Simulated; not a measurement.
# Optical response of TiS₂

TiS₂ (space group P3̄m1, No. 164); a = 3.412 Å and c = 5.695 Å. The program computed the response with PBEsol+U (U of 4 eV on Ti d), from independent transitions between the bands, on a mesh of 15 × 15 × 8 k-points with the bands interpolated in between, with Gaussian lines of 0.17 eV full width.

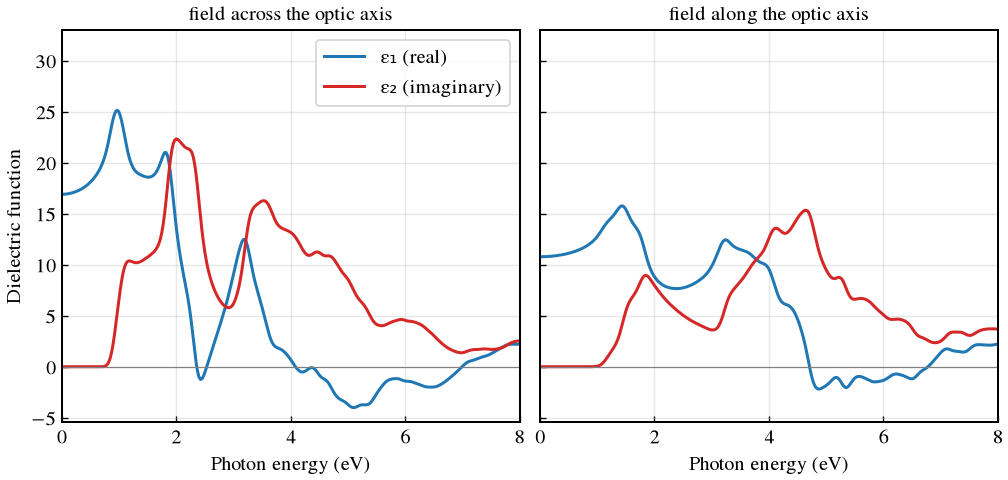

The curve of ε₁ starts from ε∞ = 16.90 with the field across the optic axis, which gives a refractive index of 4.11 for light well below the gap. ε₂ is largest at 2.0 eV, where it reaches 22.3, with a further clear peak at 3.5 eV. ε₁ first turns negative at 2.4 eV. With the field along the optic axis, ε₁ starts from 10.78 (an index of 3.28). ε₂ is largest at 4.7 eV, where it reaches 15.3, with a further clear peak at 1.8 eV. ε₁ is negative from 4.7 to 6.8 eV; at normal incidence a surface reflects 22 to 50 % of that light. The smallest vertical gap is 0.91 eV.

Local fields are left out. The smallest gap of all, 0.43 eV, is indirect; the weak absorption that sets in there needs phonons and is missing here. The gap depends on the value chosen for U.

Run time: 44 s on 4 threads of Arm Neoverse V1, shared host (SCF, optical response and bands, PBEsol+U, TiS2, 3 atoms, k-mesh 10×10×5, cutoff 420 eV, dense mesh 15×15×8).
